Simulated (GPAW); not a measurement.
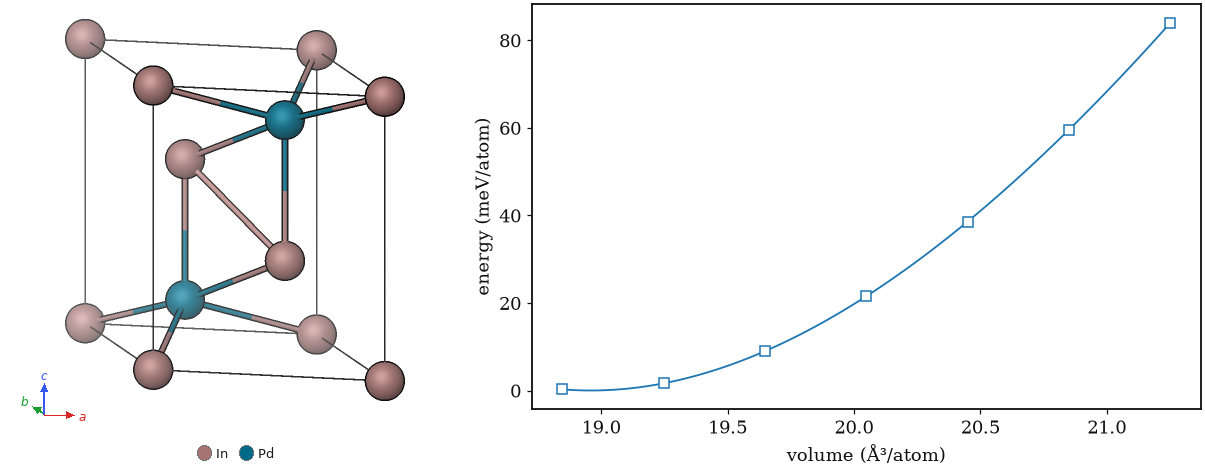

The plot gives the computed energy against volume for In₃Pd₂, space group P-3m1 (No. 164). The conventional cell is drawn beside the plot.

Structure:
```yaml
crystal:
  lattice:
    - [4.56122, 0.00000, 0.00000]
    - [-2.28061, 3.95013, 0.00000]
    - [0.00000, 0.00000, 5.56368]
  atoms:
    - { symbol: In, position: [0.66667, 0.33333, 0.35512] }
    - { symbol: In, position: [0.33333, 0.66667, 0.64488] }
    - { symbol: In, position: [0.00000, 0.00000, 0.00000] }
    - { symbol: Pd, position: [0.66667, 0.33333, 0.84998] }
    - { symbol: Pd, position: [0.33333, 0.66667, 0.15002] }
```

Computed with GPAW 26.7.0: PAW DFT in plane waves, on a grid or in atomic orbitals, no spin polarisation; energies at scaled volumes of the given cell, shape and fractions fixed, counted from the fit's minimum, third-order Birch-Murnaghan fit. Level: LDA.

```
         setting                                 value
          k mesh                                 5×5×3
     occupations                           Fermi–Dirac
  smearing width                               0.05 eV
      potentials  GPAW PAW data sets (gpaw data 1.2.1)
     wave cutoff                                600 eV
program settings                              basis pw
```

From this curve and the settings, what does the calculation give for the pressure at the same points?

The pressure falls from 0.69 GPa at volume 18.85 Å³/atom to −10.40 GPa at 21.25 Å³/atom, and changes sign near 18.95 Å³/atom.

```
volume (Å³/atom)  pressure (GPa)
           18.85            0.69
           19.25           -1.85
           19.65           -4.07
           20.05           -6.01
           20.45           -7.70
           20.85           -9.16
           21.25          -10.40
```

Keep in mind: coarse k mesh; shape and atomic fractions are frozen while scaling, which makes layered, chain and framework solids too stiff.

Cost: the LDA equation of state behind this (5 atoms in its input) needed 6.8 min of wall time on one thread of Arm Neoverse V1. The host was shared, so the time is rough.
